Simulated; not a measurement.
**Pb_Al in AlN (F-43m), charge 0**

One charge state (0) of a substitutional impurity in AlN (F-43m), run in a cell of 54 host atoms with 1 Al taken out and 1 Pb put in.

Main program and level: unnamed code; plane-wave PAW DFT, r2SCAN; relaxation and single points of a defect supercell.

### 1. The structure

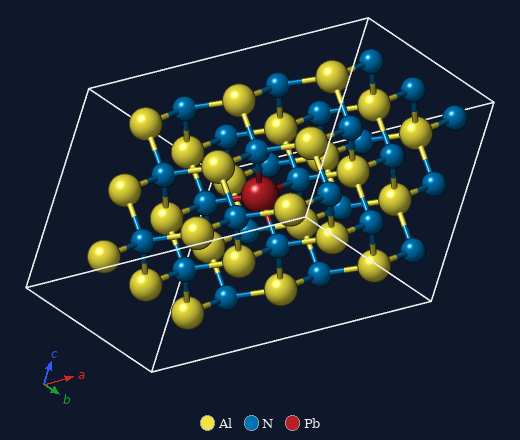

The cell as given, from a free direction (aluminium yellow, nitrogen blue, lead red).

The cell holds 54 atoms: 26 Al, 27 N and 1 Pb. Its edges and angles: a = 9.269 Å, b = 9.269 Å, c = 9.269 Å, α = 60.0°, β = 60.0°, γ = 60.0°. It derives from AlN (space group F-43m). Nearest the centre at fractional (0.333, 0.667, 0.667): Pb35 at 0.00 Å, N34 at 1.89 Å, N18 at 1.89 Å, N30 at 1.89 Å, N36 at 1.89 Å, Al23 at 3.09 Å, Al31 at 3.09 Å, Al21 at 3.09 Å.

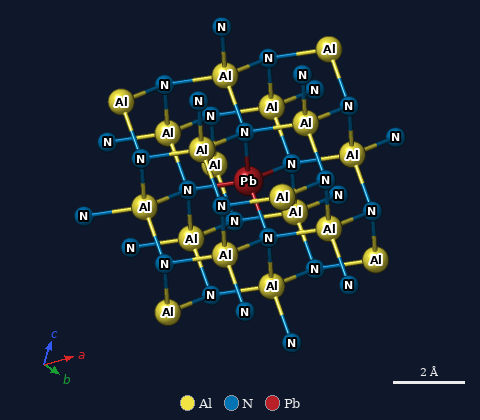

The atoms within 5 Å of the centre.

Coordinates:

```xyz
54
Lattice="0.0000 6.5542 6.5542 6.5542 0.0000 6.5542 6.5542 6.5542 0.0000" Properties=species:S:1:pos:R:3 pbc="T T T"
Al    0.0000    0.0000    0.0000
N     1.0924    1.0924    1.0924
Al    2.1847    2.1847    0.0000
N     3.2771    3.2771    1.0924
Al    4.3695    4.3695    0.0000
N     5.4618    5.4618    1.0924
Al    2.1847    0.0000    2.1847
N     3.2771    1.0924    3.2771
Al    4.3695    2.1847    2.1847
N     5.4618    3.2771    3.2771
Al    6.5542    4.3695    2.1847
N     7.6466    5.4618    3.2771
Al    4.3695    0.0000    4.3695
N     5.4618    1.0924    5.4618
Al    6.5542    2.1847    4.3695
N     7.6466    3.2771    5.4618
Al    8.7389    4.3695    4.3695
N     9.8313    5.4618    5.4618
Al    0.0000    2.1847    2.1847
N     1.0924    3.2771    3.2771
Al    2.1847    4.3695    2.1847
N     3.2771    5.4618    3.2771
Al    4.3695    6.5542    2.1847
N     5.4618    7.6466    3.2771
Al    2.1847    2.1847    4.3695
N     3.2771    3.2771    5.4618
Al    4.3695    4.3695    4.3695
N     5.4618    5.4618    5.4618
Al    6.5542    6.5542    4.3695
N     7.6466    7.6466    5.4618
Al    4.3695    2.1847    6.5542
N     5.4618    3.2771    7.6466
Al    6.5542    4.3695    6.5542
N     7.6466    5.4618    7.6466
Pb    8.7389    6.5542    6.5542
N     9.8313    7.6466    7.6466
Al    0.0000    4.3695    4.3695
N     1.0924    5.4618    5.4618
Al    2.1847    6.5542    4.3695
N     3.2771    7.6466    5.4618
Al    4.3695    8.7389    4.3695
N     5.4618    9.8313    5.4618
Al    2.1847    4.3695    6.5542
N     3.2771    5.4618    7.6466
Al    4.3695    6.5542    6.5542
N     5.4618    7.6466    7.6466
Al    6.5542    8.7389    6.5542
N     7.6466    9.8313    7.6466
Al    4.3695    4.3695    8.7389
N     5.4618    5.4618    9.8313
Al    6.5542    6.5542    8.7389
N     7.6466    7.6466    9.8313
Al    8.7389    8.7389    8.7389
N     9.8313    9.8313    9.8313
```

The host's dielectric constants go in as inputs: 4.64 for the electrons alone, 8.51 with the ions, computed on the host (DFPT, PBEsol, on the r2SCAN cell), and a cell off the functional's own equilibrium shifts the ionic part.

The cell's shortest repeat is 9.3 Å.

Spin is on, and the cell's moment is fixed at 1 μB.

### 2. Geometry, r2SCAN

Random displacements of about 0.05 Å break the site symmetry at the start, so that the relaxation can reach a distorted minimum if there is one. Forces are taken at one point at (¼, ¼, ¼). The electron count is odd, so at least one spin is unpaired; this run locks the moment at 1 μB.

q0_M1.relax/input.yaml reads:

```yaml
crystal:
  lattice:
    - [0.0, 2.18472995, 2.18472995]
    - [2.18472995, 0.0, 2.18472995]
    - [2.18472995, 2.18472995, 0.0]
  atoms:
    - { symbol: Al, position: [0.0, 0.0, 0.0] }
    - { symbol: "N", position: [0.25, 0.25, 0.25] }
  supercell: [3, 3, 3]
  defects: [{ substitution: { at: 34, symbol: Pb } }]
basis:
  ecutwfc: 500
  xc_grid: 2
hamiltonian:
  xc: r2scan
  pseudopotentials: { kind: paw, paw: { folder: soft_1 } }
kpoints:
  mp_grid: { grid: [1, 1, 1], shift: [0.25, 0.25, 0.25] }
magnetization:
  spin_polarized: true
  initial_magnetization: 1
  spin_locking: { lock_magnetization: hard }
scf:
  occupations: { method: fixed }
  max_iter: 100
output:
  forces: true
  charged_corrections: { epsilon: 4.64, static_epsilon: 8.51 }
relax:
  f_tol: 0.02
  max_steps: 80
  random_displacement: { amplitude: 0.05, seed: 4858 }
checkpoint:
  write: "../q0_M1.relax.run"
  compress: false
  write_wavefunctions: true
  write_every: 100000
```

Launch:

```console
$ dft run input.yaml --threads 4 --pin off --max-ram 7536MiB --backend cpu --events-out ev --progress --plain --runs-dir out
```

Numbers of over 12 decimals in the logs are rounded to 6 here.

The program printed:

```text
[... repeated set-up lines and file paths are left out, and long positions are rounded to six places ...]
Warning: This run holds its total moment fixed (magnetization.spin_locking.lock_magnetization: hard) and mixes its density by anderson or broyden (scf.mixing.algorithm, typed or taken by auto). [...]
Engine: dft, aarch64-unknown-linux-gnu
Pseudopotentials: kind: paw
Pseudopotential: Al, paw, valence charge 3, recommended cutoff 500 eV (meta_gga), soft_1/Al.paw
Pseudopotential: N, paw, valence charge 5, recommended cutoff 500 eV (meta_gga), soft_1/N.paw
Pseudopotential: Pb, paw, valence charge 14, recommended cutoff 500 eV (meta_gga), soft_1/Pb.paw
Functional definition: r2SCAN
  parameter k0 = 0.174
  parameter k1 = 0.065
  parameter a1 = 4.9479
  exchange = r2scan_x(k0 = k0, k1 = k1, a1 = a1)
  correlation = r2scan_c
Crystal: 54 atoms, lattice volume = 563.102 Å³
Basis set: ecut = 500 eV, 14331 PW (Γ), exchange–correlation on 144×144×144 points (8 copies of the dense FFT grid, shifted against one another)
Bands: 168, of which v1, the nominal top of the filled ones, is band 114 counted from 1 (113 counted from 0)
Symmetry: 1 space group operations
k-points: 1
Non-local potential: Al, projectors of the file, l = 0: 2, l = 1: 2, l = 2: 1
Non-local potential: N, projectors of the file, l = 0: 2, l = 1: 2, l = 2: 1
Non-local potential: Pb, projectors of the file, l = 0: 2, l = 1: 2, l = 2: 2, l = 3: 1
PAW form: soft (Blöchl's): semilocal exchange-correlation on the pseudo side does not see the compensation charge
PAW frozen core: Al, regenerated for the run's functional (the file was generated under x = pbe(κ = 0.804, μ = 0.219515), c = pbe(β = 0.066725))
PAW frozen core: N, regenerated for the run's functional (the file was generated under x = pbe(κ = 0.804, μ = 0.219515), c = pbe(β = 0.066725))
PAW frozen core: Pb, regenerated for the run's functional (the file was generated under x = pbe(κ = 0.804, μ = 0.219515), c = pbe(β = 0.066725))
PAW one-centre angular grid: Al, 302 points (default); XC on 160 Gauss nodes
PAW one-centre angular grid: N, 302 points (default); XC on 160 Gauss nodes
PAW one-centre angular grid: Pb, 590 points (default); XC on 160 Gauss nodes
Initial density: superposition of atomic densities (chi_scale 0.1, normalization cell, long waves kept (reshape's long-wave potential 0.03 eV rms))
Starting moments: Σ|m| = 1 μB on 54 of 54 sites
Initial wavefunctions: pseudopotential atomic-orbital guess
Functional: x = r2scan, c = r2scan; τ floored in thin density (d = 2e-4 eV/Å³)
SCF iter   1: F=—  HF=-36464.690097 eV  |F-HF|=—  |Δ(HF+E_count)|=         —  Δρ=6.93e-2 (↑6.90e-2 ↓6.93e-2)  dr2=1.32e2  dr2_τ=3.84e0  dr2_m=8.46e-3  M=1.000 μB ∫|m|=1.010 μB  β_m=1.20  ethr=3.10e-3  ⟨swp⟩=6.0  Hψ=1340  notcnv=0  defer=102
preconditioner: auto → Resta (q_TF=auto, 2.345 Å⁻¹)  ε∞=3.3  [insulator: Δε(μ)=0.927 eV  Ē_g=15.687 eV  n_scr=112 (ndim 8)  ℏωp=23.6 eV  f_vac=0.000  ε∞_Penn≈3.3]
spin=Collinear: Resta preconditioning applied to the charge; magnetization (m = ρ↑ − ρ↓) channel mixes plain (no charge-response kernel on spin).
SCF iter   2: F=—  HF=-36438.292142 eV  |F-HF|=—  |Δ(HF+E_count)|=    2.64e1  Δρ=3.60e-2 (↑3.60e-2 ↓3.57e-2)  dr2=3.57e1  dr2_τ=2.91e-1  dr2_m=2.01e-3  M=1.000 μB ∫|m|=1.079 μB  β_m=1.20  ethr=3.10e-3  ⟨swp⟩=4.0  Hψ=611  notcnv=0  defer=102  κ⁻¹=1.0e0(r=1)
SCF iter   3: F=—  HF=-36434.057650 eV  |F-HF|=—  |Δ(HF+E_count)|=    4.23e0  Δρ=1.80e-2 (↑1.80e-2 ↓1.77e-2)  dr2=4.34e0  dr2_τ=4.65e-2  dr2_m=1.21e-3  M=1.000 μB ∫|m|=1.106 μB  β_m=1.20  ethr=3.10e-3  ⟨swp⟩=4.0  Hψ=655  notcnv=0  defer=104  κ⁻¹=5.9e-2(r=2)
SCF iter   4: F=—  HF=-36434.505352 eV  |F-HF|=—  |Δ(HF+E_count)|=   4.48e-1  Δρ=1.18e-2 (↑1.18e-2 ↓1.16e-2)  dr2=1.58e0  dr2_τ=2.22e-2  dr2_m=4.48e-4  M=1.000 μB ∫|m|=1.134 μB  β_m=1.20  ethr=1.91e-3  ⟨swp⟩=2.5  Hψ=392  notcnv=0  defer=104  κ⁻¹=6.0e-3(r=3)
SCF iter   5: F=—  HF=-36434.698188 eV  |F-HF|=—  |Δ(HF+E_count)|=   1.93e-1  Δρ=3.06e-3 (↑1.68e-3 ↓3.06e-3)  dr2=9.42e-2  dr2_τ=2.75e-3  dr2_m=3.39e-3  M=1.000 μB ∫|m|=1.160 μB  β_m=1.20  ethr=6.95e-4  ⟨swp⟩=2.5  Hψ=442  notcnv=0  defer=102  κ⁻¹=6.4e-5(r=4)
SCF iter   6: F=—  HF=-36434.689978 eV  |F-HF|=—  |Δ(HF+E_count)|=   8.21e-3  Δρ=1.13e-3 (↑1.13e-3 ↓9.07e-4)  dr2=1.54e-2  dr2_τ=2.19e-4  dr2_m=1.51e-4  M=1.000 μB ∫|m|=1.107 μB  β_m=1.20  ethr=4.15e-5  ⟨swp⟩=3.0  Hψ=525  notcnv=0  defer=105  κ⁻¹=6.3e-5(r=5)
SCF iter   7: F=—  HF=-36434.691856 eV  |F-HF|=—  |Δ(HF+E_count)|=   1.88e-3  Δρ=7.42e-4 (↑5.11e-4 ↓7.42e-4)  dr2=5.58e-3  dr2_τ=1.01e-4  dr2_m=2.31e-4  M=1.000 μB ∫|m|=1.122 μB  β_m=1.20  ethr=6.79e-6  ⟨swp⟩=3.5  Hψ=584  notcnv=0  defer=105  κ⁻¹=1.7e-5(r=6)
SCF iter   8: F=—  HF=-36434.692598 eV  |F-HF|=—  |Δ(HF+E_count)|=   7.43e-4  Δρ=2.01e-4 (↑1.60e-4 ↓2.01e-4)  dr2=6.02e-4  dr2_τ=1.21e-5  dr2_m=2.75e-5  M=1.000 μB ∫|m|=1.109 μB  β_m=1.20  ethr=2.46e-6  ⟨swp⟩=3.0  Hψ=567  notcnv=0  defer=105  κ⁻¹=4.9e-6(r=7)
SCF iter   9: F=—  HF=-36434.692773 eV  |F-HF|=—  |Δ(HF+E_count)|=   1.75e-4  Δρ=1.30e-4 (↑1.08e-4 ↓1.30e-4)  dr2=3.04e-4  dr2_τ=5.52e-6  dr2_m=1.54e-6  M=1.000 μB ∫|m|=1.109 μB  β_m=1.20  ethr=2.65e-7  ⟨swp⟩=2.5  Hψ=408  notcnv=0  defer=105  κ⁻¹=9.8e-7(r=8)
SCF iter  10: F=—  HF=-36434.692729 eV  |F-HF|=—  |Δ(HF+E_count)|=   4.45e-5  Δρ=3.79e-5 (↑3.48e-5 ↓3.79e-5)  dr2=2.17e-5  dr2_τ=3.60e-7  dr2_m=1.02e-6  M=1.000 μB ∫|m|=1.108 μB  β_m=1.20  ethr=1.34e-7  ⟨swp⟩=2.5  Hψ=547  notcnv=0  defer=105  κ⁻¹=1.1e-6(r=8)
SCF iter  11: F=—  HF=-36434.692735 eV  |F-HF|=—  |Δ(HF+E_count)|=   6.34e-6  Δρ=2.36e-5 (↑2.08e-5 ↓2.36e-5)  dr2=7.65e-6  dr2_τ=1.76e-7  dr2_m=1.13e-7  M=1.000 μB ∫|m|=1.108 μB  β_m=1.20  ethr=4.41e-9  ⟨swp⟩=5.0  Hψ=1079  notcnv=0  κ⁻¹=1.1e-6(r=8)
SCF iter  12: F=—  HF=-36434.692735 eV  |F-HF|=—  |Δ(HF+E_count)|=   9.04e-8  Δρ=1.12e-5 (↑9.83e-6 ↓1.12e-5)  dr2=1.23e-6  dr2_τ=2.76e-8  dr2_m=4.92e-8  M=1.000 μB ∫|m|=1.107 μB  β_m=1.20  ethr=3.37e-9  ⟨swp⟩=4.5  Hψ=960  notcnv=0  κ⁻¹=3.7e-7(r=8)
SCF iter  13: F=-36434.692735 eV  HF=-36434.692735 eV  |F-HF|=7.38e-8  |Δ(HF+E_count)|=   4.10e-7  Δρ=4.69e-6 (↑4.69e-6 ↓4.51e-6)  dr2=2.52e-7  dr2_τ=5.10e-9  dr2_m=4.88e-9  M=1.000 μB ∫|m|=1.107 μB  ethr=5.43e-10  ⟨swp⟩=3.5  Hψ=769  notcnv=0
SCF 1 converged in 13 iterations: F = -36434.692735 eV  dr2 = 2.52e-7
  greatest PAW one-centre occupation: 0.981 electrons in one spin orbital (limit 2), on the Pb atom at site 34 (counted from 0), in its partial waves of l = 2
[...]
relax step   4: F+E_penalty+E_count = -36440.43386443 eV  Δ(F+E_penalty+E_count) = -1.548e-2 eV  max|allowed force component| = 9.288e-2 eV/Å  Δτ_max = 0.0179 Å  (7 SCF iters, dr2 threshold 2.17e-6 eV, accepted)
relax step   5: F+E_penalty+E_count = -36440.43611111 eV  Δ(F+E_penalty+E_count) = -2.247e-3 eV  max|allowed force component| = 3.899e-2 eV/Å  Δτ_max = 0.0078 Å  (7 SCF iters, dr2 threshold 5.39e-7 eV, accepted)
SCF iter   1: F=—  HF=-36440.435345 eV  |F-HF|=—  |Δ(HF+E_count)|=         —  Δρ=3.62e-4 (↑3.21e-4 ↓3.62e-4)  dr2=1.45e-3  dr2_τ=1.93e-3  dr2_m=2.36e-4  M=1.000 μB ∫|m|=1.243 μB  β_m=1.20  ethr=7.00e-6  ⟨swp⟩=6.0  Hψ=681  notcnv=0  defer=104
SCF iter   2: F=—  HF=-36440.437254 eV  |F-HF|=—  |Δ(HF+E_count)|=   1.91e-3  Δρ=1.97e-4 (↑1.97e-4 ↓1.89e-4)  dr2=7.27e-4  dr2_τ=3.22e-6  dr2_m=3.04e-6  M=1.000 μB ∫|m|=1.243 μB  β_m=1.20  ethr=6.38e-7  ⟨swp⟩=2.5  Hψ=664  notcnv=0  defer=104  κ⁻¹=1.0e0(r=1)
SCF iter   3: F=—  HF=-36440.437169 eV  |F-HF|=—  |Δ(HF+E_count)|=   8.52e-5  Δρ=1.23e-4 (↑1.22e-4 ↓1.23e-4)  dr2=2.92e-4  dr2_τ=1.24e-6  dr2_m=6.15e-7  M=1.000 μB ∫|m|=1.244 μB  β_m=1.20  ethr=3.20e-7  ⟨swp⟩=2.0  Hψ=360  notcnv=0  defer=104  κ⁻¹=4.5e-2(r=2)
SCF iter   4: F=—  HF=-36440.437150 eV  |F-HF|=—  |Δ(HF+E_count)|=   1.92e-5  Δρ=3.98e-5 (↑3.83e-5 ↓3.98e-5)  dr2=1.84e-5  dr2_τ=1.97e-7  dr2_m=6.53e-7  M=1.000 μB ∫|m|=1.244 μB  β_m=1.20  ethr=1.28e-7  ⟨swp⟩=2.0  Hψ=469  notcnv=0  defer=98  κ⁻¹=3.6e-3(r=3)
SCF iter   5: F=—  HF=-36440.436905 eV  |F-HF|=—  |Δ(HF+E_count)|=   2.45e-4  Δρ=2.46e-5 (↑2.46e-5 ↓2.44e-5)  dr2=7.09e-6  dr2_τ=7.40e-8  dr2_m=3.98e-8  M=1.000 μB ∫|m|=1.244 μB  β_m=1.20  ethr=8.12e-9  ⟨swp⟩=2.0  Hψ=465  notcnv=0  defer=98  κ⁻¹=1.5e-3(r=4)
SCF iter   6: F=—  HF=-36440.436908 eV  |F-HF|=—  |Δ(HF+E_count)|=   2.20e-6  Δρ=1.11e-5 (↑1.11e-5 ↓9.65e-6)  dr2=1.37e-6  dr2_τ=1.63e-8  dr2_m=2.00e-8  M=1.000 μB ∫|m|=1.243 μB  β_m=1.20  ethr=3.12e-9  ⟨swp⟩=2.0  Hψ=469  notcnv=0  defer=98  κ⁻¹=2.0e-4(r=5)
SCF iter   7: F=—  HF=-36440.436908 eV  |F-HF|=—  |Δ(HF+E_count)|=   3.53e-7  Δρ=3.27e-6 (↑3.27e-6 ↓3.24e-6)  dr2=1.73e-7  dr2_τ=2.49e-9  dr2_m=2.29e-9  M=1.000 μB ∫|m|=1.244 μB  β_m=1.20  ethr=6.05e-10  ⟨swp⟩=2.5  Hψ=470  notcnv=0  defer=98  κ⁻¹=6.6e-5(r=6)
SCF iter   8: F=-36440.436908 eV  HF=-36440.436908 eV  |F-HF|=1.95e-8  |Δ(HF+E_count)|=   7.54e-8  Δρ=1.55e-6 (↑1.55e-6 ↓1.48e-6)  dr2=3.40e-8  dr2_τ=3.43e-10  dr2_m=3.83e-10  M=1.000 μB ∫|m|=1.243 μB  ethr=4.41e-11  ⟨swp⟩=4.0  Hψ=929  notcnv=0
SCF 6 converged in 8 iterations: F = -36440.436908 eV  dr2 = 3.40e-8
relax step   6: F+E_penalty+E_count = -36440.43690797 eV  Δ(F+E_penalty+E_count) = -7.969e-4 eV  max|allowed force component| = 1.678e-2 eV/Å  Δτ_max = 0.0115 Å  (8 SCF iters, accepted)
NSCF: frozen V_eff on 1 k-points
the band table was solved once a step of the walk had ended and its energy, with any forces and stress, was formed, with the checks that follow a solve (1952 applications of the Hamiltonian). They found nothing against the state; [...]
iter 1 solved again at ethr=1.50e-11 eV; its pass at ethr=3.10e-3 eV (dr2=3.40e-8 eV) is discarded
SCF iter   1: F=—  HF=-36440.436908 eV  |F-HF|=—  |Δ(HF+E_count)|=         —  Δρ=1.55e-6 (↑1.55e-6 ↓1.48e-6)  dr2=3.40e-8  dr2_τ=3.43e-10  dr2_m=3.84e-10  M=1.000 μB ∫|m|=1.243 μB  β_m=1.20  ethr=1.50e-11  ⟨swp⟩=1.0  Hψ=940  notcnv=0
SCF iter   2: F=-36440.436908 eV  HF=-36440.436908 eV  |F-HF|=1.26e-8  |Δ(HF+E_count)|=   1.18e-8  Δρ=1.13e-6 (↑1.13e-6 ↓1.10e-6)  dr2=1.81e-8  dr2_τ=1.82e-10  dr2_m=4.05e-11  M=1.000 μB ∫|m|=1.243 μB  ethr=1.50e-11  ⟨swp⟩=3.5  Hψ=876  notcnv=0
SCF 7 converged in 2 iterations: F = -36440.436908 eV  dr2 = 1.81e-8
NSCF: frozen V_eff on 1 k-points
the band table was solved once a step of the walk had ended and its energy, with any forces and stress, was formed, with the checks that follow a solve (1344 applications of the Hamiltonian). They found nothing against the state; [...]
SCF converged after 2 iterations
Stability not checked: this state was not tested for a lower state beside it, because the mixer in use, unlike msr1, does not test its closes by its own steps (another_mixer; see scf.mixing.algorithm and scf.lower_state_search)
Magnetization: 1.0000 μB (114.0000 up, 113.0000 down)
Absolute magnetization: 1.1892 μB (∫|ρ↑−ρ↓|, with the PAW one-centre terms)
Spin contamination: 0.0061 ħ² per cell (⟨S²⟩ above its minimum at these occupations)
Per-site moments (μB) at R_I (Å): [(4.6164722779019226e-5, 0.780079), (0.000628806, 0.780262), (2.87844004824153e-5, 0.780285), [... 51 left out ...]
Free energy (F): -36440.436908 eV
Harris-Foulkes:  -36440.436908 eV  (|F-HF|=1.26e-8)
Internal energy: -36440.436908 eV  (E = F + TS)
E sigma→0 (E₀):  -36440.436908 eV
Fermi energy:    10.267147 (↑ 10.267147, ↓ 7.399381) eV
--- Per-component energies (eV) ---
  E_band       = 331.074102
  E_kinetic    = 4557.667509
  E_local      = -6912.081232  (includes V_loc(G=0)·N_el)
  E_nonlocal   = 1480.554246
  E_hartree    = 2641.434847
  E_xc         = -2761.838706
  E_vxc        = -3306.874740  (∫ρ·V_xc dr)
  E_paw        = -26288.483267  (= ΣΔE_a)
  E_vpaw       = -950.047249  (= ΣTr[D̂ρ^β])
  E_aug_tail   = -0.000215  (compensation charges beyond the density's cutoff)
  E_vtau       = 178.986047  (kinetic-family band-sum trace: ∫τ·v_τ [+ j·A + Jᵃ·Aᵃ] dr)
  E_ewald      = -9156.294332
  E_core_change = -1.395758  (= ΣΔE_core)
  E_smearing   = -0.000000  (= −TS)
  E_closure    = 0.000000  (closes the sum)
  Σ components = -36440.436908   (vs F -36440.436908, Δ=0.00e0)
--- Forces (eV/Å), atoms counted from 1 ---
  atom   1  Al    -0.00317053     0.00093776    -0.00070983
  atom   2  N      0.00015909     0.00252583     0.00049375
  [... 2 atoms left out ...]
  atom   5  Al     0.00245861     0.00004662     0.00318111
  [... 12 atoms left out ...]
  atom  18  N     -0.00701069    -0.00138218    -0.00220073
  [... 4 atoms left out ...]
  atom  23  Al    -0.00156807    -0.01004446    -0.00049471
  [... 1 atom left out ...]
  atom  25  Al     0.00180694     0.00135345    -0.00423393
  [... 4 atoms left out ...]
  atom  30  N      0.00083394    -0.00427784     0.00049157
  atom  31  Al    -0.00150091    -0.00250607    -0.00392710
  [... 2 atoms left out ...]
  atom  34  N     -0.00151305     0.00154710    -0.00641925
  atom  35  Pb    -0.00661254    -0.00990487    -0.00895242
  atom  36  N      0.01223301     0.01723580     0.01526909
  [... 16 atoms left out ...]
  atom  53  Al    -0.00482781    -0.00142583    -0.00111393
  [... 1 atom left out ...]
  max |Σ_I F_I| component: 2.61e-2 eV/Å
--- Band table (eV) ---
  k-point 0 ↑: bands = ["-8.8828", "-8.8658", "-8.8657", "-8.5911", [... 160 left out ...] "18.6610", "19.0262", "19.1368", "19.1372"]
  k-point 0 ↓: bands = ["-8.7454", "-8.7344", "-8.7343", "-8.5331", [... 160 left out ...] "18.6845", "19.0531", "19.1416", "19.1420"]
--- Relaxed structure (6 steps of the walk, 6 accepted, 0 SCFs on fresh bases) ---
  F+E_penalty+E_count = -36440.43690797 eV   max|allowed force component| = 1.678e-2 eV/Å
  atoms:
    - { symbol: Al, position: [-0.001368, 9.464140290083955e-5, 0.000775] }
    - { symbol: N, position: [0.082400, 0.083585, 0.084297] }
    [... 2 atoms left out ...]
    - { symbol: Al, position: [-0.007033, 0.004991, 0.667809] }
    [... 12 atoms left out ...]
    - { symbol: N, position: [0.043802, 0.762770, 0.763494] }
    [... 4 atoms left out ...]
    - { symbol: Al, position: [0.332171, 0.005880, 0.667762] }
    [... 1 atom left out ...]
    - { symbol: Al, position: [0.332268, 0.327885, 0.005659] }
    [... 4 atoms left out ...]
    - { symbol: N, position: [0.427925, 0.378657, 0.763452] }
    - { symbol: Al, position: [0.332142, 0.667032, 0.006618] }
    [... 2 atoms left out ...]
    - { symbol: N, position: [0.427894, 0.762843, 0.379348] }
    - { symbol: Pb, position: [0.332726, 0.667586, 0.668286] }
    - { symbol: N, position: [0.429352, 0.764288, 0.765005] }
    [... 16 atoms left out ...]
    - { symbol: Al, position: [0.670983, 0.667047, 0.667743] }
    [... 1 atom left out ...]
```

Wall time 2.1 min (4 threads of Arm Neoverse V1, shared host); peak memory 1.9 GiB.

(Continued in part 2 of 2.)

[Logs are printed without paths, hosts, clocks, repeated set-up lines and the standing remarks that a program may print on its own settings, such as how far it seeks lower states.]

[Hosts, paths, dates, database ids (printed as entryN), source tags and the programs' standing remarks are cut or masked in the printed files.]

[A defect's name tells the site on which it was built; relaxed atoms can leave that site.]

[For some hosts the program warned that the k-mesh of the response run may be too coarse for force constants and the static dielectric constant; such warnings are not shown here.]
